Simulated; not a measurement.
# Optical absorption of SnSe₂ by r²SCAN, PBE and LDA

SnSe₂ in the trigonal space group P3̄m1, a = 3.811 Å and c = 6.136 Å. The same cell was run with r²SCAN, PBE and LDA on 9 × 9 × 4 k-points, from independent transitions between the bands. The plot shows ε₂ for a field along the optic axis.

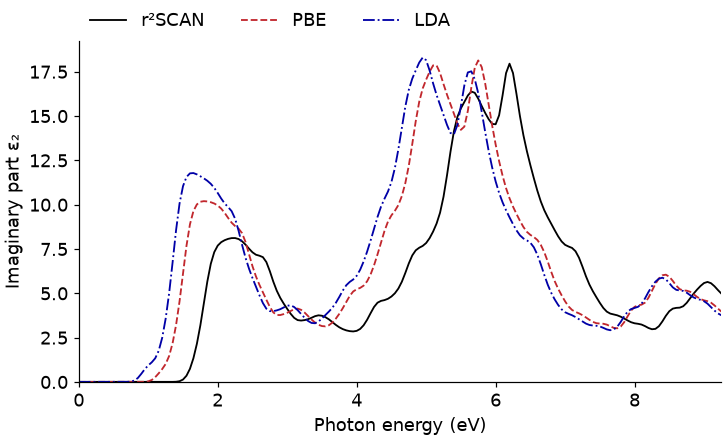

```
functional  smallest vertical gap (eV)  ε∞, field along the optic axis
    r²SCAN                        1.54                            9.21
       PBE                        1.10                           11.12
       LDA                        0.88                           12.43
```

r²SCAN opens the widest vertical gap, 1.54 eV, 0.66 eV more than LDA, and has the lowest ε∞. Small bumps can be left over from the k-mesh. Excitons are missing, so measured absorption is stronger near its onset. Local fields are left out. With r²SCAN the smallest gap of all, 1.10 eV on the mesh, is indirect; the weak absorption that sets in there needs phonons and is missing here. All of these functionals as a rule give too small a gap. Spin–orbit coupling, sizeable for Sn, isn't included.

Unless a measurement is named, the values are calculated.

Run times and hardware (SCF and optical response, SnSe2, 3 atoms, k-mesh 7×7×4, dense mesh 9×9×4), all on 4 threads of AMD EPYC 9R45 (Zen 5), shared host:

| level | cutoff | wall time |
| --- | --- | --- |
| PBE | 420 eV | 27 s |
| LDA | 420 eV | 27 s |
| r2SCAN | 500 eV | 32 s |
